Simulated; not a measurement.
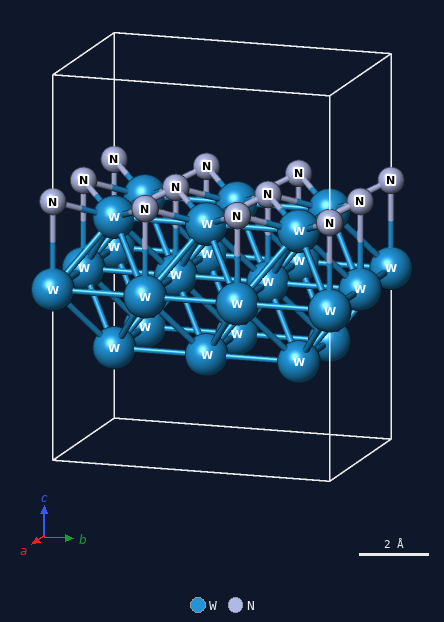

Figure 1. The structure as given in the input (ball-and-stick view of the 2 × 3 repeat of the cell, with the vacuum cut short, seen slightly off an axis). An atom can appear more than once, as a periodic image.

**W3N: geometry relaxation (part 1 of 2)**

- system: W3N (slab, 4 atoms in the cell)
- method: DFT, PBE, plane waves, PAW, PAW set soft_1, no spin polarisation

The structure derives from an entry of the Crystallography Open Database. The input holds or restrains some coordinates. Forces given for the steps count only the free coordinates.

Input file:
```yaml
crystal:
  lattice:
    - [2.8547213223, 0.0, 0.0]
    - [0.0, 2.8547213223, 0.0]
    - [0.0, 0.0, 19.4446427381]
  atoms:
    - { symbol: W, position: [0.5, 0.5, 0.2057121879] }
    - { symbol: W, position: [0.0, 0.0, 0.3071172995] }
    - { symbol: W, position: [0.5, 0.5, 0.4085774599] }
    - { symbol: "N", position: [1.0, 1.0, 0.4435485318] }
  symmetry: { detect: false }
kpoints:
  mp_grid: { grid: [9, 9, 1] }
hamiltonian:
  xc: pbe
  pseudopotentials: { kind: paw, paw: { folder: soft_1 } }
scf:
  occupations: { method: gaussian, width: 0.1 }
output:
  forces: true
  eigenvalues: true
relax:
  adjacent_minimum: "off"
  f_tol: 0.025
  max_steps: 16
  constraints: [{ sites: [0, 1, 2] }, { sites: [3], fix: xy }]
efield:
  axis: 3
  dipole_correction: true
  ramp_width: 0.04
```

Run as:
```bash
dft run input.yaml --threads 1 --pin off --max-ram 3072MiB --backend cpu --events-out ev --progress --plain --runs-dir out
```

The program's output:
```
Engine: dft, aarch64-unknown-linux-gnu
Pseudopotentials: kind: paw
Pseudopotential: W, paw, valence charge 14, recommended cutoff 420 eV (normal), [file]
Pseudopotential: N, paw, valence charge 5, recommended cutoff 420 eV (normal), [file]
Functional definition: PBE
  parameter kappa = 0.804
  parameter beta = 0.06672455060314922
  exchange = pbe_x(kappa = kappa, mu = beta*pi^2/3)
  correlation = pbe_c(beta = beta)
Crystal: 4 atoms, lattice volume = 158.463 Å³
Basis set: ecut = 420 eV, 3117 PW (Γ), exchange–correlation on 40×40×270 points (8 copies of the dense FFT grid, shifted against one another)
Bands: 29, of which v1, the nominal top of the filled ones, is band 24 counted from 1 (23 counted from 0)
Symmetry: 1 space group operations
k-points: 41 of 81 (time reversal used)
Non-local potential: W, projectors of the file, l = 0: 3, l = 1: 2, l = 2: 2, l = 3: 1
Non-local potential: N, projectors of the file, l = 0: 2, l = 1: 2, l = 2: 1
PAW form: soft (Blöchl's): semilocal exchange-correlation on the pseudo side does not see the compensation charge
PAW one-centre angular grid: W, 590 points (default); XC on 64 Gauss nodes
PAW one-centre angular grid: N, 110 points (default); XC on 64 Gauss nodes
Initial density: superposition of atomic densities (neutral atoms: chi_scale 0, normalization atom)
Initial wavefunctions: pseudopotential atomic-orbital guess
Functional: x = pbe(κ = 0.804, μ = 0.2195149727645171), c = pbe(β = 0.06672455060314922)
SCF iter   1: F=—  HF=-31541.958406 eV  |F-HF|=—  |Δ(HF+E_count)|=         —  Δρ=6.54e-2  dr2=1.78e1  ethr=3.10e-3  p=0.000 e·Å  D=2.55e-6 V/Å  ΔV_dip=-0.00 eV  dr2_dipole=1.21e0  V_vac-E_F(+/−)=6.91/6.91 eV  ⟨swp⟩=8.0  Hψ=6292  notcnv=0
efield: sawtooth ramp at fractional position 0.8046 (placed from the atoms, in the widest stretch of the axis that holds none; the zero of the levels goes with the place), width 0.0400; the density the first Hamiltonian is built on has a dipole p = 0.000 e·Å; the dipole correction subtracts the counter field D = 2.55e-6 V/Å, which shifts the + side's vacuum level by -0.00 eV against the − side's; the planar-averaged density in the ramp window peaks in size at 1.9e-6 e/Å³
preconditioner: auto → LDOS  [metal: Δε(μ)=0.020 eV  Ē_g=6.914 eV  σ=0.100 eV  W_gap=0.11  n_scr=24 (ndim 8)  ℏωp=14.1 eV  f_vac=0.570  D(μ)=5.49/eV (n_scr^D=42)  β→1.0]
SCF iter   2: F=—  HF=-31539.274274 eV  |F-HF|=—  |Δ(HF+E_count)|=    2.68e0  Δρ=2.93e-2  dr2=1.57e0  ethr=3.10e-3  p=-0.004 e·Å  D=-4.19e-3 V/Å  ΔV_dip=0.08 eV  dr2_dipole=5.76e-3  V_vac-E_F(+/−)=4.82/4.74 eV  ⟨swp⟩=3.9  Hψ=3278  notcnv=0  defer=27
SCF iter   3: F=—  HF=-31539.160506 eV  |F-HF|=—  |Δ(HF+E_count)|=   1.14e-1  Δρ=8.02e-3  dr2=3.27e-1  ethr=3.10e-3  p=0.002 e·Å  D=2.70e-3 V/Å  ΔV_dip=-0.05 eV  dr2_dipole=5.00e-3  V_vac-E_F(+/−)=5.08/5.13 eV  ⟨swp⟩=3.6  Hψ=2833  notcnv=0  defer=24
SCF iter   4: F=—  HF=-31539.113628 eV  |F-HF|=—  |Δ(HF+E_count)|=   4.69e-2  Δρ=2.84e-3  dr2=3.26e-2  ethr=6.97e-4  p=0.002 e·Å  D=2.38e-3 V/Å  ΔV_dip=-0.05 eV  dr2_dipole=4.74e-3  V_vac-E_F(+/−)=4.82/4.87 eV  ⟨swp⟩=2.0  Hψ=1813  notcnv=0  defer=24
SCF iter   5: F=—  HF=-31539.114479 eV  |F-HF|=—  |Δ(HF+E_count)|=   8.52e-4  Δρ=1.37e-3  dr2=8.18e-3  ethr=6.94e-5  p=0.004 e·Å  D=4.05e-3 V/Å  ΔV_dip=-0.08 eV  dr2_dipole=8.20e-4  V_vac-E_F(+/−)=4.70/4.78 eV  ⟨swp⟩=2.3  Hψ=1793  notcnv=0  defer=24
SCF iter   6: F=—  HF=-31539.114290 eV  |F-HF|=—  |Δ(HF+E_count)|=   1.89e-4  Δρ=3.53e-4  dr2=4.30e-4  ethr=1.74e-5  p=0.003 e·Å  D=3.24e-3 V/Å  ΔV_dip=-0.06 eV  dr2_dipole=1.61e-5  V_vac-E_F(+/−)=4.66/4.73 eV  ⟨swp⟩=2.1  Hψ=1665  notcnv=0  defer=24
SCF iter   7: F=—  HF=-31539.114284 eV  |F-HF|=—  |Δ(HF+E_count)|=   6.19e-6  Δρ=1.01e-4  dr2=2.87e-5  ethr=9.15e-7  p=0.003 e·Å  D=3.05e-3 V/Å  ΔV_dip=-0.06 eV  dr2_dipole=7.89e-7  V_vac-E_F(+/−)=4.65/4.71 eV  ⟨swp⟩=2.8  Hψ=2026  notcnv=0  defer=24
SCF iter   8: F=-31539.114295 eV  HF=-31539.114296 eV  |F-HF|=1.35e-6  |Δ(HF+E_count)|=   1.25e-5  Δρ=3.64e-5  dr2=4.83e-6  ethr=3.32e-8  p=0.002 e·Å  D=2.64e-3 V/Å  ΔV_dip=-0.05 eV  dr2_dipole=6.53e-7  V_vac-E_F(+/−)=4.65/4.70 eV  ⟨swp⟩=11.8  Hψ=6446  notcnv=0
SCF 1 converged in 8 iterations: F = -31539.114295 eV  dr2 = 4.83e-6
  greatest PAW one-centre occupation: 0.999 electrons in one spin orbital (limit 2), on the W atom at site 1 (counted from 0), in its partial waves of l = 0
relax step   1: F+E_penalty+E_count = -31539.11429489 eV  Δ(F+E_penalty+E_count) = +0.000e0 eV  max|allowed force component| = 1.327e0 eV/Å  Δτ_max = 0.0000 Å  (8 SCF iters, dr2 threshold 1.56e-5 eV, accepted)
Initial density: handed on by an earlier stage of this run
Initial wavefunctions: those handed on with the density
iter 1 solved again at ethr=5.28e-4 eV; its pass at ethr=3.10e-3 eV (dr2=2.48e-1 eV) is discarded
SCF iter   1: F=—  HF=-31539.261931 eV  |F-HF|=—  |Δ(HF+E_count)|=         —  Δρ=7.81e-3  dr2=2.12e-1  ethr=5.28e-4  p=0.002 e·Å  D=2.64e-3 V/Å  ΔV_dip=-0.05 eV  dr2_dipole=6.51e-2  V_vac-E_F(+/−)=4.62/4.68 eV  ⟨swp⟩=1.7  Hψ=4599  notcnv=0  defer=28
efield: sawtooth ramp at fractional position 0.8046 (handed on by an earlier solve), width 0.0400; the density the first Hamiltonian is built on has a dipole p = 0.002 e·Å; the dipole correction subtracts the counter field D = 2.64e-3 V/Å, which shifts the + side's vacuum level by -0.05 eV against the − side's; the planar-averaged density in the ramp window peaks in size at 1.2e-6 e/Å³
preconditioner: auto → LDOS  [metal: Δε(μ)=0.060 eV  Ē_g=6.386 eV  σ=0.100 eV  W_gap=0.33  n_scr=24 (ndim 8)  ℏωp=14.1 eV  f_vac=0.583  D(μ)=6.13/eV (n_scr^D=52)  β→1.0]
SCF iter   2: F=—  HF=-31539.233331 eV  |F-HF|=—  |Δ(HF+E_count)|=   2.86e-2  Δρ=5.71e-3  dr2=9.61e-2  ethr=4.51e-4  p=0.014 e·Å  D=1.65e-2 V/Å  ΔV_dip=-0.32 eV  dr2_dipole=2.14e-2  V_vac-E_F(+/−)=4.34/4.66 eV  ⟨swp⟩=2.7  Hψ=1927  notcnv=0  defer=28
SCF iter   3: F=—  HF=-31539.224854 eV  |F-HF|=—  |Δ(HF+E_count)|=   8.48e-3  Δρ=9.34e-4  dr2=1.12e-2  ethr=2.04e-4  p=0.014 e·Å  D=1.65e-2 V/Å  ΔV_dip=-0.32 eV  dr2_dipole=4.82e-3  V_vac-E_F(+/−)=4.36/4.68 eV  ⟨swp⟩=2.1  Hψ=1885  notcnv=0  defer=28
SCF iter   4: F=—  HF=-31539.223818 eV  |F-HF|=—  |Δ(HF+E_count)|=   1.04e-3  Δρ=4.00e-4  dr2=1.41e-3  ethr=2.39e-5  p=0.019 e·Å  D=2.12e-2 V/Å  ΔV_dip=-0.41 eV  dr2_dipole=4.62e-4  V_vac-E_F(+/−)=4.27/4.68 eV  ⟨swp⟩=2.4  Hψ=1746  notcnv=0  defer=28
SCF iter   5: F=—  HF=-31539.223665 eV  |F-HF|=—  |Δ(HF+E_count)|=   1.53e-4  Δρ=1.49e-4  dr2=1.17e-4  ethr=3.00e-6  p=0.020 e·Å  D=2.27e-2 V/Å  ΔV_dip=-0.44 eV  dr2_dipole=5.34e-6  V_vac-E_F(+/−)=4.24/4.68 eV  ⟨swp⟩=2.3  Hψ=1841  notcnv=0  defer=28
SCF iter   6: F=-31539.223627 eV  HF=-31539.223660 eV  |F-HF|=3.34e-5  |Δ(HF+E_count)|=   5.03e-6  Δρ=7.54e-5  dr2=4.24e-5  ethr=2.13e-7  p=0.021 e·Å  D=2.35e-2 V/Å  ΔV_dip=-0.46 eV  dr2_dipole=1.53e-6  V_vac-E_F(+/−)=4.22/4.68 eV  ⟨swp⟩=9.4  Hψ=6062  notcnv=0
SCF 2 converged in 6 iterations: F = -31539.223627 eV  dr2 = 4.24e-5
  greatest PAW one-centre occupation: 0.999 electrons in one spin orbital (limit 2), on the W atom at site 2 (counted from 0), in its partial waves of l = 0
relax step   2: F+E_penalty+E_count = -31539.22362651 eV  Δ(F+E_penalty+E_count) = -1.093e-1 eV  max|allowed force component| = 5.431e-1 eV/Å  Δτ_max = 0.1298 Å  (6 SCF iters, dr2 threshold 1.00e-4 eV, accepted)
SCF iter   1: F=—  HF=-31539.281190 eV  |F-HF|=—  |Δ(HF+E_count)|=         —  Δρ=5.14e-3  dr2=1.22e-1  ethr=1.91e-3  p=0.021 e·Å  D=2.35e-2 V/Å  ΔV_dip=-0.46 eV  dr2_dipole=4.38e-2  V_vac-E_F(+/−)=4.19/4.65 eV  ⟨swp⟩=3.5  Hψ=2777  notcnv=0  defer=28
efield: sawtooth ramp at fractional position 0.8046 (handed on by an earlier solve), width 0.0400; the density the first Hamiltonian is built on has a dipole p = 0.021 e·Å; the dipole correction subtracts the counter field D = 2.35e-2 V/Å, which shifts the + side's vacuum level by -0.46 eV against the − side's; the planar-averaged density in the ramp window peaks in size at 2.6e-6 e/Å³
preconditioner: auto → LDOS  [metal: Δε(μ)=0.059 eV  Ē_g=6.484 eV  σ=0.100 eV  W_gap=0.31  n_scr=24 (ndim 8)  ℏωp=14.1 eV  f_vac=0.584  D(μ)=5.07/eV (n_scr^D=42)  β→1.0]
SCF iter   2: F=—  HF=-31539.269761 eV  |F-HF|=—  |Δ(HF+E_count)|=   1.14e-2  Δρ=4.51e-3  dr2=6.42e-2  ethr=2.60e-4  p=0.031 e·Å  D=3.50e-2 V/Å  ΔV_dip=-0.68 eV  dr2_dipole=1.17e-2  V_vac-E_F(+/−)=3.97/4.65 eV  ⟨swp⟩=2.3  Hψ=2182  notcnv=0  defer=28
SCF iter   3: F=—  HF=-31539.262390 eV  |F-HF|=—  |Δ(HF+E_count)|=   7.37e-3  Δρ=9.80e-4  dr2=5.54e-3  ethr=1.37e-4  p=0.030 e·Å  D=3.44e-2 V/Å  ΔV_dip=-0.67 eV  dr2_dipole=2.07e-3  V_vac-E_F(+/−)=3.99/4.66 eV  ⟨swp⟩=2.0  Hψ=1721  notcnv=0  defer=28
SCF iter   4: F=—  HF=-31539.261657 eV  |F-HF|=—  |Δ(HF+E_count)|=   7.33e-4  Δρ=2.95e-4  dr2=6.06e-4  ethr=1.18e-5  p=0.033 e·Å  D=3.76e-2 V/Å  ΔV_dip=-0.73 eV  dr2_dipole=1.89e-4  V_vac-E_F(+/−)=3.93/4.66 eV  ⟨swp⟩=2.5  Hψ=1743  notcnv=0  defer=28
SCF iter   5: F=—  HF=-31539.261566 eV  |F-HF|=—  |Δ(HF+E_count)|=   9.10e-5  Δρ=9.46e-5  dr2=6.12e-5  ethr=1.29e-6  p=0.034 e·Å  D=3.86e-2 V/Å  ΔV_dip=-0.75 eV  dr2_dipole=1.24e-5  V_vac-E_F(+/−)=3.91/4.66 eV  ⟨swp⟩=2.2  Hψ=1678  notcnv=0  defer=28
SCF iter   6: F=-31539.261555 eV  HF=-31539.261561 eV  |F-HF|=5.91e-6  |Δ(HF+E_count)|=   5.75e-6  Δρ=5.21e-5  dr2=1.08e-5  ethr=3.92e-8  p=0.035 e·Å  D=3.95e-2 V/Å  ΔV_dip=-0.77 eV  dr2_dipole=1.03e-7  V_vac-E_F(+/−)=3.90/4.66 eV  ⟨swp⟩=12.6  Hψ=6517  notcnv=0
SCF 3 converged in 6 iterations: F = -31539.261555 eV  dr2 = 1.08e-5
relax step   3: F+E_penalty+E_count = -31539.26155471 eV  Δ(F+E_penalty+E_count) = -3.793e-2 eV  max|allowed force component| = 2.780e-1 eV/Å  Δτ_max = 0.0844 Å  (6 SCF iters, dr2 threshold 1.84e-5 eV, accepted)
SCF iter   1: F=—  HF=-31539.279487 eV  |F-HF|=—  |Δ(HF+E_count)|=         —  Δρ=4.66e-3  dr2=7.45e-2  ethr=2.42e-3  p=0.035 e·Å  D=3.95e-2 V/Å  ΔV_dip=-0.77 eV  dr2_dipole=2.40e-2  V_vac-E_F(+/−)=3.87/4.64 eV  ⟨swp⟩=3.5  Hψ=2738  notcnv=0  defer=30
efield: sawtooth ramp at fractional position 0.8046 (handed on by an earlier solve), width 0.0400; the density the first Hamiltonian is built on has a dipole p = 0.035 e·Å; the dipole correction subtracts the counter field D = 3.95e-2 V/Å, which shifts the + side's vacuum level by -0.77 eV against the − side's; the planar-averaged density in the ramp window peaks in size at 2.5e-6 e/Å³
preconditioner: auto → LDOS  [metal: Δε(μ)=0.064 eV  Ē_g=6.554 eV  σ=0.100 eV  W_gap=0.33  n_scr=24 (ndim 8)  ℏωp=14.1 eV  f_vac=0.586  D(μ)=5.04/eV (n_scr^D=34)  β→1.0]
SCF iter   2: F=—  HF=-31539.271996 eV  |F-HF|=—  |Δ(HF+E_count)|=   7.49e-3  Δρ=4.01e-3  dr2=3.49e-2  ethr=1.59e-4  p=0.040 e·Å  D=4.61e-2 V/Å  ΔV_dip=-0.90 eV  dr2_dipole=2.64e-3  V_vac-E_F(+/−)=3.76/4.66 eV  ⟨swp⟩=2.6  Hψ=2191  notcnv=0  defer=34
SCF iter   3: F=—  HF=-31539.265723 eV  |F-HF|=—  |Δ(HF+E_count)|=   6.27e-3  Δρ=1.05e-3  dr2=2.37e-3  ethr=7.43e-5  p=0.040 e·Å  D=4.54e-2 V/Å  ΔV_dip=-0.88 eV  dr2_dipole=2.82e-4  V_vac-E_F(+/−)=3.78/4.66 eV  ⟨swp⟩=2.0  Hψ=1686  notcnv=0  defer=34
SCF iter   4: F=—  HF=-31539.265193 eV  |F-HF|=—  |Δ(HF+E_count)|=   5.30e-4  Δρ=2.18e-4  dr2=1.37e-4  ethr=5.04e-6  p=0.041 e·Å  D=4.70e-2 V/Å  ΔV_dip=-0.91 eV  dr2_dipole=7.82e-6  V_vac-E_F(+/−)=3.75/4.66 eV  ⟨swp⟩=2.9  Hψ=1904  notcnv=0  defer=34
SCF iter   5: F=—  HF=-31539.265180 eV  |F-HF|=—  |Δ(HF+E_count)|=   1.31e-5  Δρ=1.08e-4  dr2=5.78e-5  ethr=2.92e-7  p=0.042 e·Å  D=4.77e-2 V/Å  ΔV_dip=-0.93 eV  dr2_dipole=1.25e-7  V_vac-E_F(+/−)=3.74/4.66 eV  ⟨swp⟩=2.2  Hψ=1753  notcnv=0  defer=34
SCF iter   6: F=—  HF=-31539.265180 eV  |F-HF|=—  |Δ(HF+E_count)|=   5.03e-8  Δρ=7.22e-5  dr2=1.94e-5  ethr=1.23e-7  p=0.042 e·Å  D=4.83e-2 V/Å  ΔV_dip=-0.94 eV  dr2_dipole=3.06e-6  V_vac-E_F(+/−)=3.73/4.67 eV  ⟨swp⟩=2.1  Hψ=1611  notcnv=0  defer=34
SCF iter   7: F=-31539.265173 eV  HF=-31539.265179 eV  |F-HF|=6.16e-6  |Δ(HF+E_count)|=   5.37e-7  Δρ=2.16e-5  dr2=5.35e-6  ethr=2.75e-8  p=0.043 e·Å  D=4.86e-2 V/Å  ΔV_dip=-0.94 eV  dr2_dipole=1.20e-6  V_vac-E_F(+/−)=3.72/4.67 eV  ⟨swp⟩=11.4  Hψ=5849  notcnv=0
SCF 4 converged in 7 iterations: F = -31539.265173 eV  dr2 = 5.35e-6
relax step   4: F+E_penalty+E_count = -31539.26517288 eV  Δ(F+E_penalty+E_count) = -3.618e-3 eV  max|allowed force component| = 1.838e-1 eV/Å  Δτ_max = 0.0816 Å  (7 SCF iters, dr2 threshold 1.29e-5 eV, accepted)
```

Time and hardware: the run behind this (4 atoms in its input) needed 2 min of wall time on one thread of Arm Neoverse V1, with a peak memory of 0.43 GiB. The host was shared with other jobs. The program was a development build.
